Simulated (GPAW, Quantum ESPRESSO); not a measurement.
# The O K absorption edge of Bi₂O₃ beside the emission into the same level

Bi₂O₃ (space group P3̄m1, No. 164); a = 3.854 Å and c = 5.927 Å. The absorbing O atom has six Bi at 2.65 Å and six O at 3.12 Å as nearest neighbours. The O K edge was computed with LDA in GPAW, from dipole transitions into the empty bands. The core level stays filled, so the final states are those of the ground state. Each line is drawn as a Gaussian of 0.9 eV full width that widens to 3.5 eV at 25 eV.

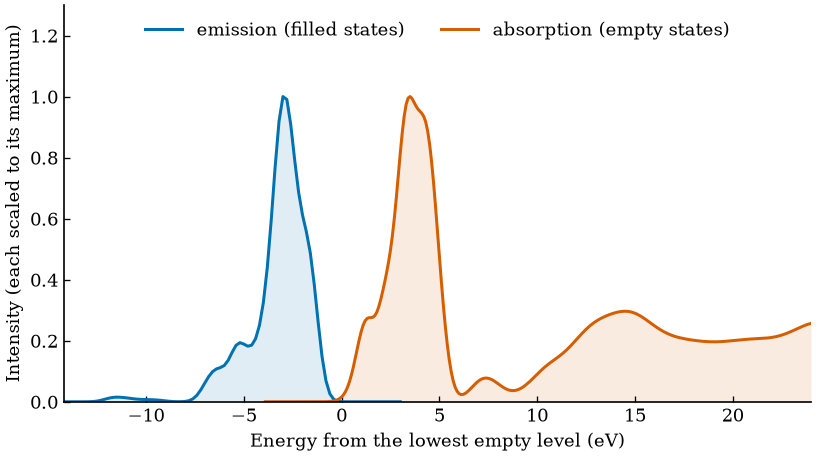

The emission is strongest 2.9 eV below the lowest empty level, the absorption 3.5 eV above it. Between them lies the band gap, 1.2 eV on the mesh used (too small, as usual with LDA). Both parts show the p character at the O atom: emission that of the filled bands, absorption that of the empty ones. Such bands belong to the neighbours as well. The crystal has two inequivalent O sites; this is the curve of one of them, while a measurement adds them all. The missing core hole would change the absorption, in the first few eV most of all. The structure is taken as given: this run doesn't tell whether it is the form that the compound takes at room conditions.

What the underlying runs cost (LDA, Bi2O3, 5 atoms), all on 4 MPI ranks of Arm Neoverse V2, shared host:

| program | run | k-mesh | cutoff | spectrum's k-mesh | empty bands | wall time |
| --- | --- | --- | --- | --- | --- | --- |
| Quantum ESPRESSO's pw.x | SCF | 8×8×5 | 50 Ry | – | – | 25 s |
| GPAW | core-level spectrum | 7×7×4 | 500 eV | 7×7×4 | 49 | – |

[This study's Quantum ESPRESSO runs used version 7.5.]
